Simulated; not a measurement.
# ZrNb3B8 (Zr on 25 % of the Nb sites, one arrangement): spectral function in the small cell's zone

Wanted: the spectral function A(k,E) of ZrNb3B8 (Zr on 25 % of the Nb sites, one arrangement) along the parent's path.

Program: an electronic-structure code. Level of theory: DFT, PBE, plane-wave PAW, default files, scalar-relativistic. Results are calculated unless marked as measured.

The structure was built from a prototype and need not be the compound's stable phase.

### Step 1. The structure

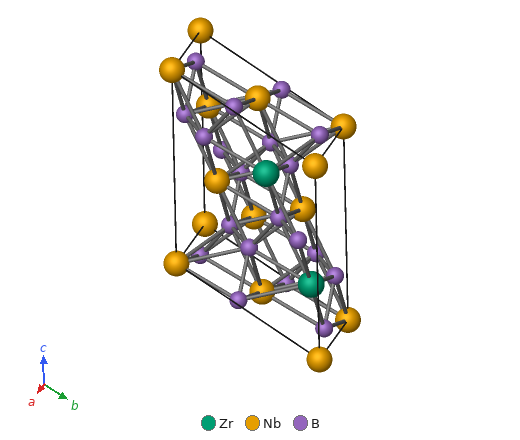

The cell as given, slightly off an axis (zirconium teal, niobium orange, boron purple). Bonds to atoms that aren't drawn are left out. Some periodic images of atoms are drawn too.

### Step 2. Relaxing the atoms

Atoms near a foreign or missing neighbour move off the ideal sites, so they are relaxed first.

File input.yaml:

```yaml
crystal:
  lattice:
    - [-4.6605, 2.6907409296, 3.36275]
    - [-4.6605, 2.6907409296, -3.36275]
    - [-3.107, -5.3814818591, 3.36275]
  atoms:
    - { symbol: Zr, position: [0.875, 0.625, 0.75] }
    - { symbol: Nb, position: [0.375, 0.125, 0.75] }
    - { symbol: Nb, position: [0.25, 0.75, 0.5] }
    - { symbol: Nb, position: [0.75, 0.25, 0.5] }
    - { symbol: Zr, position: [0.625, 0.875, 0.25] }
    - { symbol: Nb, position: [0.125, 0.375, 0.25] }
    - { symbol: Nb, position: [0.5, 0.5, 0.0] }
    - { symbol: Nb, position: [0.0, 0.0, 0.0] }
    - { symbol: B, position: [0.1666666666, 0.1666666666, 0.5] }
    - { symbol: B, position: [0.6666666666, 0.6666666667, 0.5] }
    - { symbol: B, position: [0.5416666667, 0.2916666667, 0.25] }
    - { symbol: B, position: [0.0416666666, 0.7916666667, 0.25] }
    - { symbol: B, position: [0.9166666666, 0.4166666667, 0.0] }
    - { symbol: B, position: [0.4166666666, 0.9166666667, 0.0] }
    - { symbol: B, position: [0.7916666666, 0.0416666667, 0.75] }
    - { symbol: B, position: [0.2916666666, 0.5416666666, 0.75] }
    - { symbol: B, position: [0.3333333334, 0.3333333333, 0.5] }
    - { symbol: B, position: [0.8333333334, 0.8333333334, 0.5] }
    - { symbol: B, position: [0.7083333333, 0.4583333334, 0.25] }
    - { symbol: B, position: [0.2083333334, 0.9583333334, 0.25] }
    - { symbol: B, position: [0.0833333334, 0.5833333333, 0.0] }
    - { symbol: B, position: [0.5833333333, 0.0833333333, 0.0] }
    - { symbol: B, position: [0.9583333334, 0.2083333333, 0.75] }
    - { symbol: B, position: [0.4583333334, 0.7083333334, 0.75] }
kpoints:
  mp_grid: { grid: [6, 6, 6] }
scf:
  occupations: { method: fermi_dirac, width: 0.05 }
  n_extra_bands: 25
hamiltonian:
  xc: pbe
  pseudopotentials: { kind: paw }
output:
  forces: true
relax:
  f_tol: 0.04
  max_steps: 40
```

On the command line:

```bash
$ dft run input.yaml --threads 4 --pin off --max-ram 12288MiB --backend cpu --events-out ev --progress --plain --runs-dir out
```

Numbers of over 12 decimals in the logs are rounded to 6 here.

Log:

```text
scf.n_extra_bands = 25 over 75 filled bands (N_el = 150.0): the run solves 100 bands
Engine: dft, aarch64-unknown-linux-gnu
Pseudopotentials: kind: paw
Pseudopotential: Zr, paw, valence charge 12, recommended cutoff 420 eV (normal), Zr.paw
Pseudopotential: Nb, paw, valence charge 13, recommended cutoff 420 eV (normal), Nb.paw
Pseudopotential: B, paw, valence charge 3, recommended cutoff 420 eV (normal), B.paw
Functional definition: PBE
  parameter kappa = 0.804
  parameter beta = 0.066725
  exchange = pbe_x(kappa = kappa, mu = beta*pi^2/3)
  correlation = pbe_c(beta = beta)
Crystal: 24 atoms, lattice volume = 224.904 Å³
Basis set: ecut = 420 eV, 4415 PW (Γ), exchange–correlation on 90×90×96 points (8 copies of the dense FFT grid, shifted against one another)
Bands: 100, of which v1, the nominal top of the filled ones, is band 75 counted from 1 (74 counted from 0)
Symmetry: 8 space group operations
Space group: Fmmm (ITA 69), of the structure as read, at distance tolerance 6.1e-5 Å
k-points: 46 of 216
Non-local potential: Zr, projectors of the file, l = 0: 3, l = 1: 2, l = 2: 2, l = 3: 2
Non-local potential: Nb, projectors of the file, l = 0: 3, l = 1: 2, l = 2: 2, l = 3: 1
Non-local potential: B, projectors of the file, l = 0: 2, l = 1: 2, l = 2: 1
PAW form: soft (Blöchl's): semilocal exchange-correlation on the pseudo side does not see the compensation charge
PAW one-centre angular grid: Zr, 590 points (default); XC on 64 Gauss nodes
PAW one-centre angular grid: Nb, 590 points (default); XC on 64 Gauss nodes
PAW one-centre angular grid: B, 110 points (default); XC on 64 Gauss nodes
Initial density: superposition of atomic densities (neutral atoms: chi_scale 0, normalization atom), corrected by the library's trained network
Initial wavefunctions: pseudopotential atomic-orbital guess
Functional: x = pbe(κ = 0.804, μ = 0.219515), c = pbe(β = 0.066725)
SCF iter   1: F=—  HF=-38195.198662 eV  |F-HF|=—  |Δ(HF+E_count)|=         —  Δρ=2.83e-3  dr2=6.57e-2  ethr=1.77e-3  ⟨swp⟩=5.9  Hψ=18077  notcnv=0  defer=266
preconditioner: auto → Kerker (q_TF=auto, 2.550 Å⁻¹)  [metal: Δε(μ)=0.003 eV  Ē_g=8.319 eV  σ=0.050 eV  W_gap=0.02  n_scr=70 (ndim 8)  ℏωp=23.0 eV  f_vac=0.000  D(μ)=6.73/eV (n_scr^D=44)]
SCF iter   2: F=—  HF=-38195.190458 eV  |F-HF|=—  |Δ(HF+E_count)|=   8.20e-3  Δρ=1.70e-3  dr2=2.59e-2  ethr=4.38e-5  ⟨swp⟩=1.1  Hψ=5296  notcnv=0  defer=362
SCF iter   3: F=—  HF=-38195.185960 eV  |F-HF|=—  |Δ(HF+E_count)|=   4.50e-3  Δρ=2.19e-4  dr2=2.31e-4  ethr=1.73e-5  ⟨swp⟩=2.0  Hψ=5528  notcnv=0  defer=362
iter 4 did not close the SCF: its close was put off for the readings that it lacked (scf_convergence_deferred on its scf_iter line)
SCF iter   4: F=-38195.185889 eV  HF=-38195.185891 eV  |F-HF|=2.62e-6  |Δ(HF+E_count)|=   6.82e-5  Δρ=4.81e-5  dr2=5.20e-6  ethr=1.54e-7  ⟨swp⟩=2.0  Hψ=7264  notcnv=0  defer=369
iter 5 did not close the SCF: its close was put off for the readings that it lacked (scf_convergence_deferred on its scf_iter line)
SCF iter   5: F=-38195.185891 eV  HF=-38195.185891 eV  |F-HF|=9.95e-8  |Δ(HF+E_count)|=   6.29e-7  Δρ=1.01e-5  dr2=2.33e-7  ethr=3.46e-9  ⟨swp⟩=2.1  Hψ=5554  notcnv=0  defer=373
SCF iter   6: F=-38195.185891 eV  HF=-38195.185891 eV  |F-HF|=2.18e-9  |Δ(HF+E_count)|=   4.03e-8  Δρ=1.86e-6  dr2=7.41e-9  ethr=1.56e-10  ⟨swp⟩=1.0  Hψ=10688  notcnv=0
SCF 1 converged in 6 iterations: F = -38195.185891 eV  dr2 = 7.41e-9
  greatest PAW one-centre occupation: 0.998 electrons in one spin orbital (limit 2), on the Nb atom at site 7 (counted from 0), in its partial waves of l = 0
relax step   1: F+E_penalty+E_count = -38195.18589073 eV  Δ(F+E_penalty+E_count) = +0.000e0 eV  max|allowed force component| = 2.157e-1 eV/Å  Δτ_max = 0.0000 Å  (6 SCF iters, dr2 threshold 4.00e-5 eV, accepted)
Initial density: handed on by an earlier stage of this run
Initial wavefunctions: those handed on with the density
iter 1 solved again at ethr=1.84e-5 eV; its pass at ethr=3.10e-3 eV (dr2=2.77e-2 eV) is discarded
SCF iter   1: F=—  HF=-38195.208742 eV  |F-HF|=—  |Δ(HF+E_count)|=         —  Δρ=2.09e-3  dr2=2.77e-2  ethr=1.84e-5  ⟨swp⟩=1.2  Hψ=11351  notcnv=0  defer=541
preconditioner: auto → Kerker (q_TF=auto, 2.550 Å⁻¹)  [metal: Δε(μ)=0.010 eV  Ē_g=8.330 eV  σ=0.050 eV  W_gap=0.05  n_scr=70 (ndim 8)  ℏωp=23.0 eV  f_vac=0.000  D(μ)=6.85/eV (n_scr^D=50)]
SCF iter   2: F=—  HF=-38195.205098 eV  |F-HF|=—  |Δ(HF+E_count)|=   3.64e-3  Δρ=1.29e-3  dr2=1.14e-2  ethr=1.84e-5  ⟨swp⟩=1.0  Hψ=4059  notcnv=0  defer=541
SCF iter   3: F=—  HF=-38195.202440 eV  |F-HF|=—  |Δ(HF+E_count)|=   2.66e-3  Δρ=1.42e-4  dr2=4.97e-5  ethr=7.61e-6  ⟨swp⟩=2.0  Hψ=5714  notcnv=0  defer=541
SCF iter   4: F=—  HF=-38195.202562 eV  |F-HF|=—  |Δ(HF+E_count)|=   1.22e-4  Δρ=2.52e-5  dr2=2.58e-6  ethr=1.94e-9  ⟨swp⟩=3.0  Hψ=16655  notcnv=0
iter 5 did not close the SCF: its close was put off for the readings that it lacked (scf_convergence_deferred on its scf_iter line)
SCF iter   5: F=-38195.202561 eV  HF=-38195.202561 eV  |F-HF|=4.43e-8  |Δ(HF+E_count)|=   4.76e-7  Δρ=4.64e-6  dr2=7.54e-8  ethr=1.72e-9  ⟨swp⟩=2.0  Hψ=6301  notcnv=0  defer=541
SCF iter   6: F=-38195.202561 eV  HF=-38195.202561 eV  |F-HF|=1.40e-9  |Δ(HF+E_count)|=   1.08e-8  Δρ=9.54e-7  dr2=2.64e-9  ethr=5.03e-11  ⟨swp⟩=1.0  Hψ=10897  notcnv=0
SCF 2 converged in 6 iterations: F = -38195.202561 eV  dr2 = 2.64e-9
relax step   2: F+E_penalty+E_count = -38195.20256111 eV  Δ(F+E_penalty+E_count) = -1.667e-2 eV  max|allowed force component| = 1.079e-1 eV/Å  Δτ_max = 0.0237 Å  (6 SCF iters, dr2 threshold 2.91e-6 eV, accepted)
SCF iter   1: F=—  HF=-38195.206387 eV  |F-HF|=—  |Δ(HF+E_count)|=         —  Δρ=8.25e-4  dr2=3.70e-3  ethr=2.13e-5  ⟨swp⟩=2.0  Hψ=8243  notcnv=0  defer=539
preconditioner: auto → Kerker (q_TF=auto, 2.550 Å⁻¹)  [metal: Δε(μ)=0.013 eV  Ē_g=8.331 eV  σ=0.050 eV  W_gap=0.06  n_scr=70 (ndim 8)  ℏωp=23.0 eV  f_vac=0.000  D(μ)=6.93/eV (n_scr^D=50)]
SCF iter   2: F=—  HF=-38195.205947 eV  |F-HF|=—  |Δ(HF+E_count)|=   4.39e-4  Δρ=4.98e-4  dr2=1.49e-3  ethr=2.47e-6  ⟨swp⟩=1.0  Hψ=5290  notcnv=0  defer=539
SCF iter   3: F=—  HF=-38195.205666 eV  |F-HF|=—  |Δ(HF+E_count)|=   2.82e-4  Δρ=5.72e-5  dr2=1.64e-5  ethr=9.93e-7  ⟨swp⟩=2.0  Hψ=5596  notcnv=0  defer=539
SCF iter   4: F=—  HF=-38195.205796 eV  |F-HF|=—  |Δ(HF+E_count)|=   1.30e-4  Δρ=1.28e-5  dr2=6.19e-7  ethr=1.09e-8  ⟨swp⟩=2.0  Hψ=5841  notcnv=0  defer=539
iter 5 did not close the SCF: its close was put off for the readings that it lacked (scf_convergence_deferred on its scf_iter line)
SCF iter   5: F=-38195.205796 eV  HF=-38195.205796 eV  |F-HF|=5.60e-9  |Δ(HF+E_count)|=   1.05e-7  Δρ=2.07e-6  dr2=1.13e-8  ethr=4.13e-10  ⟨swp⟩=2.0  Hψ=6227  notcnv=0  defer=539
SCF iter   6: F=-38195.205796 eV  HF=-38195.205796 eV  |F-HF|=1.89e-10  |Δ(HF+E_count)|=  9.31e-10  Δρ=4.18e-7  dr2=4.33e-10  ethr=7.51e-12  ⟨swp⟩=1.6  Hψ=12290  notcnv=0
SCF 3 converged in 6 iterations: F = -38195.205796 eV  dr2 = 4.33e-10
  greatest PAW one-centre occupation: 0.998 electrons in one spin orbital (limit 2), on the Nb atom at site 3 (counted from 0), in its partial waves of l = 0
relax step   3: F+E_penalty+E_count = -38195.20579552 eV  Δ(F+E_penalty+E_count) = -3.234e-3 eV  max|allowed force component| = 4.203e-2 eV/Å  Δτ_max = 0.0106 Å  (6 SCF iters, accepted)
SCF iter   1: F=—  HF=-38195.205958 eV  |F-HF|=—  |Δ(HF+E_count)|=         —  Δρ=2.17e-4  dr2=2.74e-4  ethr=1.26e-6  ⟨swp⟩=2.0  Hψ=7657  notcnv=0  defer=537
preconditioner: auto → Kerker (q_TF=auto, 2.550 Å⁻¹)  [metal: Δε(μ)=0.006 eV  Ē_g=8.331 eV  σ=0.050 eV  W_gap=0.03  n_scr=70 (ndim 8)  ℏωp=23.0 eV  f_vac=0.000  D(μ)=6.91/eV (n_scr^D=50)]
SCF iter   2: F=—  HF=-38195.205920 eV  |F-HF|=—  |Δ(HF+E_count)|=   3.73e-5  Δρ=1.33e-4  dr2=1.14e-4  ethr=1.83e-7  ⟨swp⟩=1.0  Hψ=5290  notcnv=0  defer=537
SCF iter   3: F=—  HF=-38195.205887 eV  |F-HF|=—  |Δ(HF+E_count)|=   3.29e-5  Δρ=1.41e-5  dr2=8.29e-7  ethr=7.60e-8  ⟨swp⟩=2.0  Hψ=5671  notcnv=0  defer=537
SCF iter   4: F=—  HF=-38195.206020 eV  |F-HF|=—  |Δ(HF+E_count)|=   1.32e-4  Δρ=2.79e-6  dr2=2.62e-8  ethr=6.67e-11  ⟨swp⟩=3.0  Hψ=14524  notcnv=0
iter 5 did not close the SCF: its close was put off for the readings that it lacked (scf_convergence_deferred on its scf_iter line)
SCF iter   5: F=-38195.206020 eV  HF=-38195.206020 eV  |F-HF|=3.71e-10  |Δ(HF+E_count)|=   5.46e-9  Δρ=4.41e-7  dr2=6.46e-10  ethr=1.75e-11  ⟨swp⟩=2.0  Hψ=5475  notcnv=0  defer=537
SCF iter   6: F=-38195.206020 eV  HF=-38195.206020 eV  |F-HF|=2.18e-11  |Δ(HF+E_count)|=  1.24e-10  Δρ=8.36e-8  dr2=2.55e-11  ethr=1.00e-12  ⟨swp⟩=1.0  Hψ=9064  notcnv=0
SCF 4 converged in 6 iterations: F = -38195.206020 eV  dr2 = 2.55e-11
relax step   4: F+E_penalty+E_count = -38195.20601984 eV  Δ(F+E_penalty+E_count) = -2.243e-4 eV  max|allowed force component| = 1.245e-3 eV/Å  Δτ_max = 0.0024 Å  (6 SCF iters, accepted)
SCF converged after 6 iterations
Free energy (F): -38195.206020 eV
Harris-Foulkes:  -38195.206020 eV  (|F-HF|=2.18e-11)
Internal energy: -38195.149108 eV  (E = F + TS)
E sigma→0 (E₀):  -38195.177564 eV
Entropy (-TS):   -0.056912 eV (-2.371 meV/atom)
Fermi energy:    18.070309 eV
--- Per-component energies (eV) ---
  E_band       = -143.451262
  E_kinetic    = 3863.701181
  E_local      = -5339.097304  (includes V_loc(G=0)·N_el)
  E_nonlocal   = 1044.698881
  E_hartree    = 1718.774811
  E_xc         = -1916.586056
  E_vxc        = -2305.142572  (∫ρ·V_xc dr)
  E_paw        = -25604.030542  (= ΣΔE_a)
  E_vpaw       = -845.161112  (= ΣTr[D̂ρ^β])
  E_aug_tail   = 0.000063  (compensation charges beyond the density's cutoff)
  E_ewald      = -11962.610143
  E_smearing   = -0.056912  (= −TS)
  E_closure    = 0.000000  (closes the sum)
  Σ components = -38195.206020   (vs F -38195.206020, Δ=0.00e0)
--- Forces (eV/Å), atoms counted from 1 ---
  atom   1  Zr    -0.00011023    -0.00019093     0.00000000
  atom   2  Nb    -0.00057710    -0.00099956    -0.00000000
  atom   3  Nb     0.00000000    -0.00000000     0.00000000
  atom   4  Nb    -0.00000000     0.00000000     0.00000000
  atom   5  Zr     0.00011023     0.00019093    -0.00000000
  atom   6  Nb     0.00057710     0.00099956     0.00000000
  atom   7  Nb    -0.00038062     0.00021975    -0.00000000
  atom   8  Nb     0.00038062    -0.00021975     0.00000000
  atom   9  B      0.00061382    -0.00035439     0.00000000
  atom  10  B      0.00061382    -0.00035439     0.00000000
  atom  11  B     -0.00089598    -0.00093897     0.00008758
  atom  12  B     -0.00089598    -0.00093897    -0.00008758
  atom  13  B     -0.00112181     0.00064768     0.00009167
  atom  14  B     -0.00112181     0.00064768    -0.00009167
  atom  15  B      0.00036518     0.00124543     0.00008758
  atom  16  B      0.00036518     0.00124543    -0.00008758
  atom  17  B     -0.00061382     0.00035439    -0.00000000
  atom  18  B     -0.00061382     0.00035439    -0.00000000
  atom  19  B     -0.00036518    -0.00124543    -0.00008758
  atom  20  B     -0.00036518    -0.00124543     0.00008758
  atom  21  B      0.00112181    -0.00064768     0.00009167
  atom  22  B      0.00112181    -0.00064768    -0.00009167
  atom  23  B      0.00089598     0.00093897    -0.00008758
  atom  24  B      0.00089598     0.00093897     0.00008758
  max |Σ_I F_I| component: 2.78e-17 eV/Å
--- Relaxed structure (4 steps of the walk, 4 accepted, 0 SCFs on fresh bases) ---
  F+E_penalty+E_count = -38195.20601984 eV   max|allowed force component| = 1.245e-3 eV/Å
  atoms:
    - { symbol: Zr, position: [0.875275, 0.624725, 0.749450] }
    - { symbol: Nb, position: [0.374958, 0.125042, 0.750083] }
    - { symbol: Nb, position: [0.25, 0.750000, 0.5] }
    - { symbol: Nb, position: [0.750000, 0.250000, 0.5] }
    - { symbol: Zr, position: [0.624725, 0.875275, 0.250550] }
    - { symbol: Nb, position: [0.125042, 0.374958, 0.249917] }
    - { symbol: Nb, position: [0.500420, 0.500420, 5.551115123125783e-17] }
    - { symbol: Nb, position: [-0.000420092, -0.000420092, -1.626303258728257e-19] }
    - { symbol: B, position: [0.165988, 0.165988, 0.5] }
    - { symbol: B, position: [0.665988, 0.665988, 0.500000] }
    - { symbol: B, position: [0.540973, 0.293584, 0.250052] }
    - { symbol: B, position: [0.043531, 0.791026, 0.250052] }
    - { symbol: B, position: [0.919034, 0.413334, 1.7996482207004062e-16] }
    - { symbol: B, position: [0.413334, 0.919034, 9.759093408624851e-17] }
    - { symbol: B, position: [0.791026, 0.043531, 0.749948] }
    - { symbol: B, position: [0.293584, 0.540973, 0.749948] }
    - { symbol: B, position: [0.334012, 0.334012, 0.5] }
    - { symbol: B, position: [0.834012, 0.834012, 0.500000] }
    - { symbol: B, position: [0.708974, 0.456469, 0.250052] }
    - { symbol: B, position: [0.206416, 0.959027, 0.250052] }
    - { symbol: B, position: [0.086666, 0.580966, -1.3128571480538127e-17] }
    - { symbol: B, position: [0.580966, 0.086666, 6.863972271179596e-17] }
    - { symbol: B, position: [0.959027, 0.206416, 0.749948] }
    - { symbol: B, position: [0.456469, 0.708974, 0.749948] }
```

Wall time 75 s (4 threads of Arm Neoverse V1, shared host); peak memory 1.4 GiB.

Relaxation path:

| step | energy less that of the first step (eV) | largest force component (eV/Å) |
| --- | --- | --- |
| 1 | 0.0000 | 0.2157 |
| 2 | -0.0167 | 0.1079 |
| 3 | -0.0199 | 0.0420 |
| 4 | -0.0201 | 0.0012 |

The run keeps the 8 symmetry operations that it works with, so distortions that break them were not tested.

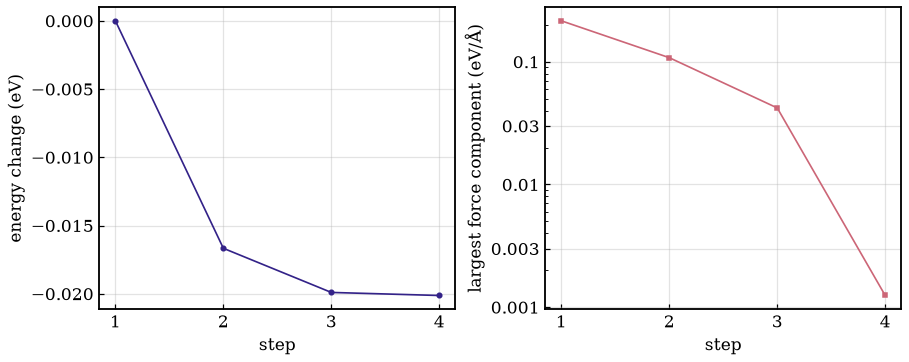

Energy and largest force along the relaxation.

The atoms that moved most (Å):

| atom | dx | dy | dz | length |
| --- | --- | --- | --- | --- |
| B13 | 0.004 | -0.003 | 0.019 | 0.020 |
| B22 | -0.004 | 0.003 | -0.019 | 0.020 |
| B21 | -0.004 | 0.003 | 0.019 | 0.020 |
| B14 | 0.004 | -0.003 | -0.019 | 0.020 |
| B16 | -0.006 | 0.004 | 0.009 | 0.011 |
| B20 | 0.006 | -0.004 | -0.009 | 0.011 |
| B24 | 0.006 | -0.003 | -0.009 | 0.011 |
| B12 | -0.006 | 0.003 | 0.009 | 0.011 |

Numbers from this step:

- free energy: -38195.2060 eV
- energy at zero smearing: -38195.1776 eV
- smearing term TS: 0.05691 eV
- Fermi energy: 18.07 eV
- symmetry operations: 8

The relaxation ends 0.8 meV an atom lower, with a largest force component of 0.0012 eV/Å.

(Continued in part 2 of 3.)

[Logs are printed without paths, hosts, clocks, repeated set-up lines and the standing remarks that a program may print on its own settings, such as how far it seeks lower states.]

[Hosts, paths, dates, database ids (printed as entryN), source tags and the programs' standing remarks are cut or masked in the printed files.]

[Maps of the electrostatic potential energy from the program leave out the sawtooth potential of an applied field or a dipole correction, so their vacuum need not be flat; work functions include it.]
